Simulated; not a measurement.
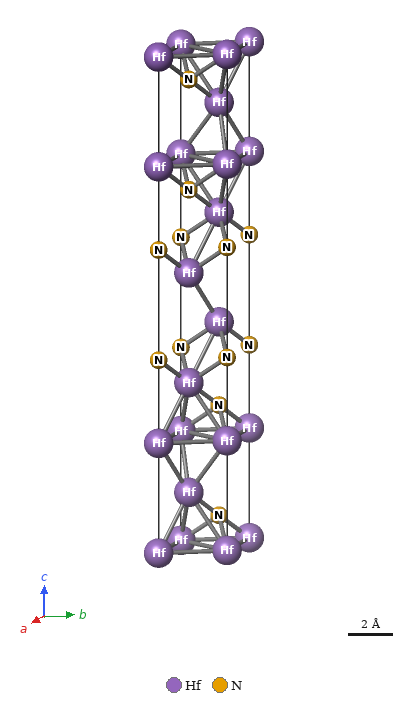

Fig. 1: The structure as given in the input (ball-and-stick view of the cell 3 times as large as that of the calculation, set on its symmetry axes, seen slightly off an axis). Near neighbours in the crystal (not all of them lie inside the picture): Hf has 12 Hf at 3.13 to 3.19 Å and 3 N at 2.26 Å; Hf has 12 Hf at 3.18 to 3.19 Å and 6 N at 2.25 Å; N has 6 Hf at 2.25 to 2.26 Å.

# Run report: Hf$_{3}$N$_{2}$, single-point calculation

System: Hf$_{3}$N$_{2}$ (R-3m, 5 atoms in the cell).
Method: DFT, PBEsol, plane waves, PAW, no spin polarisation.

The structure derives from a Materials Project entry.

Input file
```yaml
crystal:
  lattice:
    - [1.5966126588, 0.9218047485, 7.7100350377]
    - [-1.5966126588, 0.9218047485, 7.7100350377]
    - [0.0, -1.8436094965, 7.7100350378]
  atoms:
    - { symbol: Hf, position: [0.7787494642, 0.7787494642, 0.7787494642] }
    - { symbol: Hf, position: [0.2212505358, 0.2212505358, 0.2212505358] }
    - { symbol: Hf, position: [0.0, 0.0, 0.0] }
    - { symbol: "N", position: [0.6110529488, 0.6110529488, 0.6110529488] }
    - { symbol: "N", position: [0.3889470512, 0.3889470512, 0.3889470512] }
basis:
  ecutwfc: 420
  xc_grid: 4
kpoints:
  mp_grid: { grid: [12, 12, 12] }
hamiltonian:
  xc: pbesol
scf:
  occupations: { method: fermi_dirac, width: 0.15 }
  initial_density: { chi_scale: 0.0 }
output:
  forces: true
  eigenvalues: true
  stress: true
```

Machine: 1 thread of Intel Xeon (Granite Rapids), 32 GiB of memory available, shared host.

Launched with:
```bash
dft run input.yaml --threads 1 --pin off --max-ram 3072MiB --backend cpu --events-out ev --progress --plain --runs-dir out
```

What the program printed
```
basis.fft_grid_basis auto: the FFT boxes are laid along the combinations [[1, 0, -1], [0, 1, -1], [0, 0, 1]] of the cell's own vectors, 3.193, 3.193 and 7.927 Å long. The dense box has 24×24×54 points. Along the cell's own vectors, as sized, it would have 54×54×54, 5.06 times as many. Of the 12 symmetry operations that the crystal satisfies within crystal.symmetry.tolerance (time reversal apart; of a slab, those that keep its plane) the dense box along the cell's own vectors carries 12, and the one as laid loses 8 of those. basis.fft_grid_basis: typed keeps the cell's own vectors: state it where this run's energies or levels are differenced outside the engine with another run's, or held beside a run that keeps those vectors.
band count auto-derived: 54 (N_el = 88.0; filled up to band 44; 53 by the electrons, moments and atoms)
Engine: dft, x86_64-unknown-linux-gnu
Pseudopotentials: kind: paw
Pseudopotential: Hf, paw, valence charge 26, recommended cutoff 420 eV (normal), Hf.paw
Pseudopotential: N, paw, valence charge 5, recommended cutoff 420 eV (normal), N.paw
Functional definition: PBEsol
  exchange = pbesol_x
  correlation = pbesol_c
Crystal: 5 atoms, lattice volume = 68.084 Å³
Basis set: ecut = 420 eV, 1321 PW (Γ), FFT grids on a1−a3, a2−a3, a3, exchange–correlation on 96×96×216 points (64 copies of the dense FFT grid, shifted against one another)
Bands: 54, of which v1, the nominal top of the filled ones, is band 44 counted from 1 (43 counted from 0)
Symmetry: 12 space group operations
Space group: R-3m (ITA 166), of the structure as read, at distance tolerance 4.1e-5 Å
k-points: 189 of 1728
Non-local potential: Hf, projectors of the file, l = 0: 3, l = 1: 2, l = 2: 2, l = 3: 3
Non-local potential: N, projectors of the file, l = 0: 2, l = 1: 2, l = 2: 1
PAW form: soft (Blöchl's): semilocal exchange-correlation on the pseudo side does not see the compensation charge
PAW frozen core: Hf, regenerated for the run's functional, and the local potential with it (the file was generated under x = pbe(κ = 0.804, μ = 0.2195149727645171), c = pbe(β = 0.06672455060314922))
PAW frozen core: N, regenerated for the run's functional, and the local potential with it (the file was generated under x = pbe(κ = 0.804, μ = 0.2195149727645171), c = pbe(β = 0.06672455060314922))
PAW one-centre angular grid: Hf, 590 points (default); XC on 64 Gauss nodes
PAW one-centre angular grid: N, 110 points (default); XC on 64 Gauss nodes
Initial density: superposition of atomic densities (chi_scale 0, normalization cell)
Initial wavefunctions: pseudopotential atomic-orbital guess
Functional: x = pbesol(κ = 0.804, μ = 0.12345679012345678), c = pbesol(β = 0.046)
SCF iter   1: F=—  HF=-47562.406546 eV  |F-HF|=—  |Δ(HF+E_count)|=         —  Δρ=1.21e-1  dr2=1.32e1  ethr=3.10e-3  ⟨swp⟩=4.2  Hψ=29848  notcnv=0  defer=23
preconditioner: auto → Kerker (q_TF=auto, 2.848 Å⁻¹)  [metal: Δε(μ)=0.003 eV  Ē_g=17.538 eV  σ=0.150 eV  W_gap=0.00  n_scr=30 (ndim 8)  ℏωp=40.8 eV  f_vac=0.000  D(μ)=1.65/eV (n_scr^D=4)]
SCF iter   2: F=—  HF=-47559.359351 eV  |F-HF|=—  |Δ(HF+E_count)|=    3.05e0  Δρ=4.04e-2  dr2=1.29e0  ethr=3.10e-3  ⟨swp⟩=2.9  Hψ=20317  notcnv=0  defer=131
SCF iter   3: F=—  HF=-47559.031130 eV  |F-HF|=—  |Δ(HF+E_count)|=   3.28e-1  Δρ=2.25e-2  dr2=3.32e-1  ethr=1.47e-3  ⟨swp⟩=2.0  Hψ=19233  notcnv=0  defer=131
SCF iter   4: F=—  HF=-47558.971147 eV  |F-HF|=—  |Δ(HF+E_count)|=   6.00e-2  Δρ=8.72e-3  dr2=3.44e-2  ethr=3.78e-4  ⟨swp⟩=2.0  Hψ=20212  notcnv=0  defer=131
SCF iter   5: F=—  HF=-47558.948898 eV  |F-HF|=—  |Δ(HF+E_count)|=   2.22e-2  Δρ=2.40e-3  dr2=3.64e-3  ethr=3.91e-5  ⟨swp⟩=2.9  Hψ=19539  notcnv=0  defer=131
SCF iter   6: F=—  HF=-47558.948409 eV  |F-HF|=—  |Δ(HF+E_count)|=   4.88e-4  Δρ=4.36e-4  dr2=3.85e-4  ethr=4.13e-6  ⟨swp⟩=2.0  Hψ=16133  notcnv=0  defer=131
SCF iter   7: F=—  HF=-47558.948379 eV  |F-HF|=—  |Δ(HF+E_count)|=   3.03e-5  Δρ=1.86e-4  dr2=1.10e-4  ethr=4.37e-7  ⟨swp⟩=2.0  Hψ=18387  notcnv=0  defer=131
SCF iter   8: F=—  HF=-47558.948382 eV  |F-HF|=—  |Δ(HF+E_count)|=   2.97e-6  Δρ=1.37e-4  dr2=1.31e-5  ethr=1.25e-7  ⟨swp⟩=2.0  Hψ=18199  notcnv=0  defer=131
SCF iter   9: F=—  HF=-47558.948364 eV  |F-HF|=—  |Δ(HF+E_count)|=   1.84e-5  Δρ=4.49e-5  dr2=1.54e-6  ethr=1.49e-8  ⟨swp⟩=3.0  Hψ=19448  notcnv=0  defer=134
SCF iter  10: F=—  HF=-47558.948364 eV  |F-HF|=—  |Δ(HF+E_count)|=   2.03e-7  Δρ=1.35e-5  dr2=1.25e-7  ethr=1.75e-9  ⟨swp⟩=2.0  Hψ=18450  notcnv=0  defer=134
SCF iter  11: F=-47558.948364 eV  HF=-47558.948364 eV  |F-HF|=1.88e-8  |Δ(HF+E_count)|=   4.96e-8  Δρ=4.38e-6  dr2=1.27e-8  ethr=1.14e-10  ⟨swp⟩=9.0  Hψ=45303  notcnv=0
SCF 1 converged in 11 iterations: F = -47558.948364 eV  dr2 = 1.27e-8
  greatest PAW one-centre occupation: 0.998 electrons in one spin orbital (limit 2), on the Hf atom at site 1 (counted from 0), in its partial waves of l = 0
```

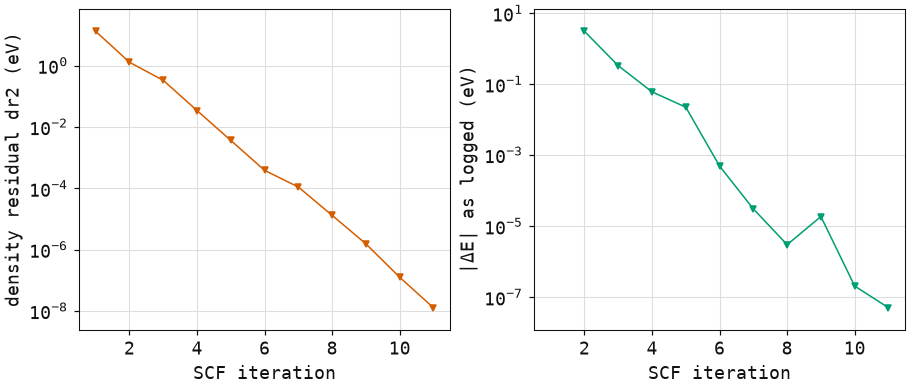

Fig. 2: Convergence of the self-consistent field: density residual dr2 and size of the energy change against the SCF iteration. The residual falls at every step.

```
SCF converged after 11 iterations
Free energy (F): -47558.948364 eV
Harris-Foulkes:  -47558.948364 eV  (|F-HF|=1.88e-8)
Internal energy: -47558.807139 eV  (E = F + TS)
E sigma→0 (E₀):  -47558.877751 eV
Entropy (-TS):   -0.141224 eV (-28.245 meV/atom)
Fermi energy:    22.062360 eV
--- Per-component energies (eV) ---
  E_band       = 387.636698
  E_kinetic    = 1537.123508
  E_local      = -14615.440723  (includes V_loc(G=0)·N_el)
  E_nonlocal   = -3623.746274
  E_hartree    = 6912.104074
  E_xc         = -1015.464673
  E_vxc        = -954.546794  (∫ρ·V_xc dr)
  E_paw        = -20666.967842  (= ΣΔE_a)
  E_vpaw       = 4220.028565  (= ΣTr[D̂ρ^β])
  E_aug_tail   = 0.000183  (compensation charges beyond the density's cutoff)
  E_ewald      = -16090.224865
  E_core_change = 3.809472  (= ΣΔE_core)
  E_smearing   = -0.141224  (= −TS)
  E_closure    = 0.000000  (closes the sum)
  Σ components = -47558.948364   (vs F -47558.948364, Δ=0.00e0)
--- Forces (eV/Å), atoms counted from 1 ---
  atom   1  Hf     0.00000000    -0.00000000    -0.00070958
  atom   2  Hf     0.00000000     0.00000000     0.00070958
  atom   3  Hf     0.00000000     0.00000000     0.00000000
  atom   4  N      0.00000000     0.00000000     0.00025319
  atom   5  N      0.00000000    -0.00000000    -0.00025319
  max |Σ_I F_I| component: 4.55e-18 eV/Å
--- Stress (GPa, compression-positive) ---
       -0.004679       0.000000       0.000000
        0.000000      -0.004679       0.000000
       -0.000000       0.000000      -0.001215
  P = ⅓ Tr σ = -0.0035 GPa (-0.035 kbar)
--- Band table (eV; the first three rows and the last of 189) ---
  k-point 0: bands = ["-40.3578", "-39.5868", "-39.5522", "-9.3933", "-8.8497", "-8.8497", "-8.6374", "-8.0862", "-8.0283", "-8.0283", "-7.9641", "-7.9641", "5.4787", "6.9239", "9.7101", "9.7101", "9.7135", "9.7593", "9.7670", "9.7670", "9.7939", "10.4639", "10.4753", "10.4753", "10.4829", "10.4830", "10.4830", "10.4950", "10.5057", "10.5213", "10.5213", "10.5318", "10.5318", "10.5597", "10.5615", "14.1139", "16.6825", "16.6825", "16.8709", "18.4183", "18.4183", "19.0305", "22.4869", "22.5481", "22.7737", "22.7737", "23.9326", "23.9326", "24.1789", "24.1789", "24.8409", "25.7675", "26.3513", "26.3513"]
  k-point 1: bands = ["-40.3550", "-39.5837", "-39.5501", "-9.3804", "-8.9138", "-8.8611", "-8.6097", "-8.1127", "-8.0487", "-8.0400", "-8.0100", "-7.9718", "5.5872", "6.9040", "9.7118", "9.7131", "9.7168", "9.7606", "9.7641", "9.7664", "9.7888", "10.4680", "10.4737", "10.4775", "10.4821", "10.4853", "10.4854", "10.4981", "10.5092", "10.5197", "10.5202", "10.5304", "10.5311", "10.5555", "10.5572", "14.3019", "16.3456", "16.7387", "17.2421", "17.7736", "18.3293", "19.4124", "21.6964", "22.5994", "22.9265", "23.0143", "23.8076", "23.8326", "24.6698", "24.7269", "25.0550", "25.6534", "26.3725", "26.3810"]
  k-point 2: bands = ["-40.3473", "-39.5751", "-39.5446", "-9.3450", "-9.0660", "-8.8918", "-8.5558", "-8.2101", "-8.1418", "-8.0716", "-8.0672", "-7.9932", "5.8773", "6.8468", "9.7184", "9.7213", "9.7261", "9.7541", "9.7641", "9.7660", "9.7759", "10.4705", "10.4787", "10.4831", "10.4833", "10.4918", "10.4919", "10.5024", "10.5132", "10.5177", "10.5214", "10.5277", "10.5279", "10.5445", "10.5476", "14.8077", "16.0762", "16.7926", "16.8660", "17.5845", "18.1206", "19.7442", "20.8612", "22.0777", "23.3694", "23.5000", "24.0796", "24.0812", "24.4172", "25.5566", "25.6112", "26.1074", "26.4584", "26.4840"]
  k-point 188: bands = ["-40.3578", "-39.5875", "-39.5515", "-9.4361", "-8.8498", "-8.8498", "-8.4649", "-8.2187", "-8.0268", "-8.0268", "-7.9655", "-7.9655", "5.5575", "6.8268", "9.7101", "9.7101", "9.7113", "9.7525", "9.7670", "9.7670", "9.7939", "10.4582", "10.4706", "10.4783", "10.4783", "10.4805", "10.4805", "10.4817", "10.5234", "10.5234", "10.5289", "10.5289", "10.5367", "10.5597", "10.5615", "14.4051", "16.1573", "16.7261", "16.7261", "18.3214", "18.3214", "20.3337", "21.1680", "22.4660", "22.4660", "23.4729", "23.6620", "24.8487", "24.8487", "25.0043", "25.0043", "25.8563", "25.8563", "25.8844"]
```

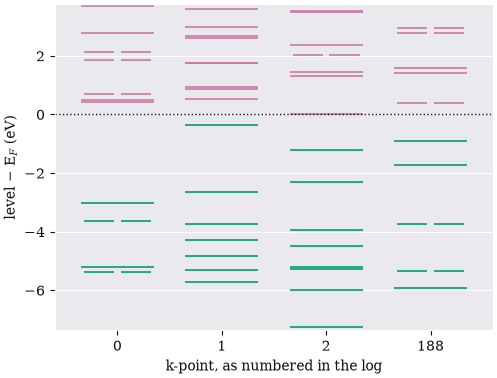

Fig. 3: Kohn–Sham levels near the Fermi level (dotted) at the few k-points that the log prints; levels within 0.02 eV of each other stand side by side. The system is metallic on the full mesh.

Key numbers

```json
{"quantity": "outcome", "value": "converged"}
{"quantity": "space group (tolerance 0.01 Å)", "value": "R-3m (166)"}
{"quantity": "electrons treated", "value": "88"}
{"quantity": "free energy", "value": "−47558.9484 eV"}
{"quantity": "Fermi energy", "value": "22.062 eV"}
{"quantity": "gap on the k-point mesh", "value": "none (metallic)"}
{"quantity": "pressure", "value": "0.00 GPa"}
{"quantity": "largest force (length of the vector)", "value": "0.001 eV/Å"}
{"quantity": "wall time", "value": "22 s"}
{"quantity": "peak memory", "value": "0.8 GiB"}
```

Notes

Settings chosen away from the usual ones: basis.xc_grid set to 4; scf.initial_density.chi_scale set to 0.0. Results for this metal are sensitive to the k-point mesh. Spin–orbit coupling is left out, which matters for Hf.
